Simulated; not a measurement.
# Mo2H3: what a guessed cell relaxes into

The task: take a trial cell of Mo2H3 to zero force and stress.

Method: DFT PBE, scalar-relativistic, plane waves, PAW.

## (1) Starting point

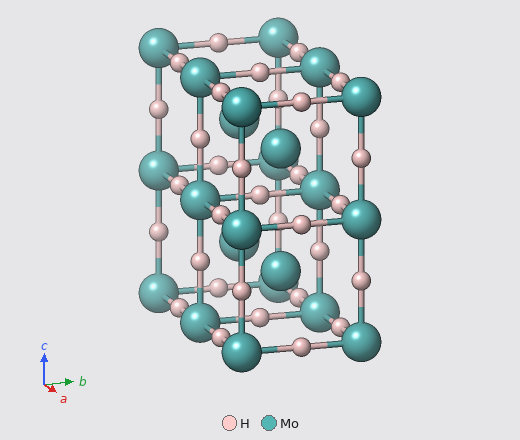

The starting structure, seen slightly off an axis (hydrogen pink, molybdenum teal). 2×1×2 cells are drawn. Atoms on the faces are drawn again on the opposite ones.

Coordinates:

```
H Mo
1.0
     3.90287    0.00000    0.00000
     0.00000    3.90287    0.00000
     0.00000    0.00000    3.90287
H Mo
3 2
Cartesian
  1.9514 0.0000 0.0000
  0.0000 1.9514 0.0000
  0.0000 0.0000 1.9514
  1.9514 1.9514 1.9514
  0.0000 0.0000 0.0000
```

The cell is invented: species swapped into a database cell of Tl2F3 (Pm-3m, No. 221), with Mo on the Tl sites and H on the F sites. The dimensions are guesses.

## (2) The guess as it stands, on a coarse mesh

File input.yaml:

```yaml
crystal:
  lattice:
    - [3.90287488, 0.0, 0.0]
    - [0.0, 3.90287488, 0.0]
    - [0.0, 0.0, 3.90287488]
  atoms:
    - { symbol: H, position: [0.5, 0.0, 0.0] }
    - { symbol: H, position: [0.0, 0.5, 0.0] }
    - { symbol: H, position: [0.0, 0.0, 0.5] }
    - { symbol: Mo, position: [0.5, 0.5, 0.5] }
    - { symbol: Mo, position: [0.0, 0.0, 0.0] }
basis:
  ecutwfc: 420
kpoints:
  mp_grid: { grid: [4, 4, 4] }
hamiltonian:
  xc: pbe
scf:
  occupations: { method: gaussian, width: 0.1 }
  lower_state_search: "off"
output:
  forces: true
  stress: true
  eigenvalues: true
```

Launch:

```sh
$ dft run input.yaml --threads 1 --pin off --max-ram 2560MiB --backend cpu --events-out ev --progress --plain --runs-dir out
```

What it wrote, cut to the lines that bear on the results:

```text
[...]
SCF converged after 7 iterations
Free energy (F): -9954.718609 eV
[...]
E sigma→0 (E₀):  -9954.699476 eV
Entropy (-TS):   -0.038265 eV (-7.653 meV/atom)
Fermi energy:    10.522733 eV
[...]
--- Forces (eV/Å), atoms counted from 1 ---
  atom   1  H      0.00000000    -0.00000000    -0.00000000
  atom   2  H      0.00000000    -0.00000000     0.00000000
  atom   3  H      0.00000000    -0.00000000    -0.00000000
  atom   4  Mo     0.00000000     0.00000000    -0.00000000
  atom   5  Mo     0.00000000     0.00000000    -0.00000000
[...]
--- Stress (GPa, compression-positive) ---
      -30.791646       0.000000       0.000000
        0.000000     -30.791646       0.000000
        0.000000      -0.000000     -30.791646
  P = ⅓ Tr σ = -30.7916 GPa (-307.916 kbar)
--- Band table (eV; the first three rows and the last of 10) ---
  k-point 0: bands = ["-50.8654", "-50.7165", "-24.8957", "-24.8957", "-24.8957", "-24.7315", "-24.7315", "-24.7315", "2.2626", "4.7896", "4.7896", "9.6468", "9.6468", "9.6468", "10.2595", "10.2595", "11.8198", "11.8198", "11.8198", "14.8106", "14.8106"]
[...]
```

It took 1.4 s on 1 thread of Intel Xeon Platinum 8259CL at 2.50GHz (Skylake/Cascade Lake), shared host; peak memory 0.34 GiB.

From the probe: pressure -30.8 GPa, largest force 0.00 eV/Å, gap on this mesh none (metal). A cheap, loose relaxation comes first.

(Continued in part 2 of 3.)
